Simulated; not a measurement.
## Run report: TaHCl₂O₂, single-point calculation

System: TaHCl₂O₂, SMILES [O]=[Ta]([OH])([Cl])[Cl].
Method: RKS r2SCAN/x2c-TZVPPall.

Some settings of this run were made unusual or wrong on purpose. The geometry was changed on purpose from one at this level: PBE0-D4/def2-TZVP. Figures and captions count atoms from 1; the log counts them from 0 in places.

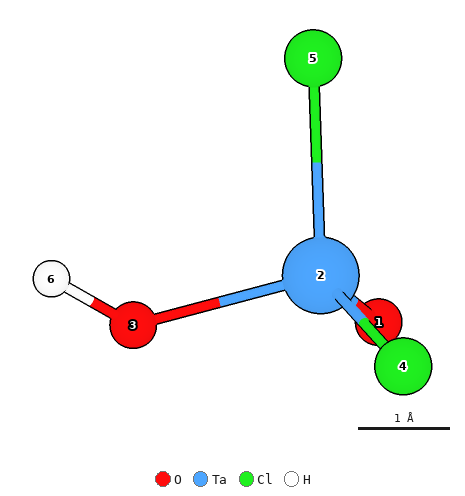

Fig. 1: The structure as given in the input (ball-and-stick view, seen at a tilt; atoms are numbered from 1 in the order of the input). Sticks mark near contacts.

### Outcome

| quantity | value |
| --- | --- |
| outcome | converged |
| total energy | −455276.3071 eV |
| SCF solution under orbital rotations | stable |
| largest force (length of the vector) | 249.717 eV/Å |
| dipole moment | 26.96 D |
| hardware | 4 threads of Arm Neoverse V2, 23 GiB of memory available, shared host |
| wall time | 79 s (CPU time 4.7 min) |
| peak memory | 1 GiB |

### Diagnosis

The input was spoiled on purpose: grid. The program still converged; that alone doesn't make its numbers results for the intended system.

### Input
```yaml
crystal:
  periodic: [false, false, false]
  atoms:
    - {symbol: O, position_ang: [-2.141125, -0.547438, 0.414650]}
    - {symbol: Ta, position_ang: [-0.682134, 0.033382, -0.238571]}
    - {symbol: O, position_ang: [0.859086, -0.990672, 0.852425]}
    - {symbol: Cl, position_ang: [-0.470748, -0.454899, -2.330934]}
    - {symbol: Cl, position_ang: [-0.233142, 2.360544, 0.242355]}
    - {symbol: H, position_ang: [1.946124, -0.624834, 1.087295]}
basis:
  gaussian: {orbitals: x2c-TZVPPall, final_grid: {core_spheres: 1, valence_spheres: 1, degree: 1}}
hamiltonian: {xc: {name: r2SCAN}}
output: {forces: true}
```

Run as:
```bash
dft run in.yaml --threads 4 --pin off --events-out ev --progress --plain --max-ram 10444MiB
```

### What the program printed
```
Functional definition: r2SCAN
  name "r2SCAN"
  cite "Furness, Kaplan, Ning, Perdew & Sun, J. Phys. Chem. Lett. 11, 8208 (2020) doi:10.1021/acs.jpclett.0c02405"
  cite "Furness, Kaplan, Ning, Perdew & Sun, J. Phys. Chem. Lett. 11, 9248 (2020) doi:10.1021/acs.jpclett.0c03077"
  parent r2scan
  parameter k0 = 0.174
  parameter k1 = 0.065
  parameter a1 = 4.9479
  exchange = r2scan_x(k0 = k0, k1 = k1, a1 = a1)
  correlation = r2scan_c
1777 factors; their error is unknown
mean field evaluation 1: about -453920.3419 eV, gradient 1.0e2 eV
mean field evaluation 2: about -453564.3320 eV, gradient 3.8e2 eV
mean field evaluation 4: about -453933.5066 eV, gradient 3.9e1 eV
mean field evaluation 8: about -453936.6695 eV, gradient 8.2e-1 eV
mean field evaluation 16: about -454728.1503 eV, gradient 4.3e2 eV
mean field evaluation 32: about -455276.8962 eV, gradient 1.0e-1 eV
mean field evaluation 64: about -455109.3748 eV, gradient 2.6e2 eV
mean field evaluation 96: about -455225.7879 eV, gradient 1.6e2 eV
a density is far from that of the atoms, so the factors are made again for it
2389 factors; integrals over basis functions are off by at most 2.0e-4 eV
mean field evaluation 128: about -455276.3058 eV, gradient 3.7e-1 eV
mean field -455276.30706003 eV, -16731.0956870916 hartree, gradient 3.5e-5 eV, S^2 0.000000; 0 other end points of the search recorded, 0 dependent functions left out
the calculation of the forces begins
reference -455276.30708745 eV, -16731.0956880992 hartree; 62, 62 occupied and 195, 195 virtual orbitals, 2389 factors
Total energy: -455276.30708745 eV, -16731.0956880992 hartree
Relativity: scalar
Atom 0 at    -2.141125    -0.547438     0.414650 Å, force     8.336239    36.340278    14.051098 eV/Å
Atom 1 at    -0.682134     0.033382    -0.238571 Å, force   131.268586   210.581843   -27.972632 eV/Å
Atom 2 at     0.859086    -0.990672     0.852425 Å, force   -45.811280    13.085263   -36.953316 eV/Å
Atom 3 at    -0.470748    -0.454899    -2.330934 Å, force   -14.680930   -74.945166    12.633443 eV/Å
Atom 4 at    -0.233142     2.360544     0.242355 Å, force   -77.009190  -186.529739    36.418900 eV/Å
Atom 5 at     1.946124    -0.624834     1.087295 Å, force    -2.103425     1.467521     1.822508 eV/Å
Dipole moment:     0.345840    -3.890400     4.031083 e Å
```
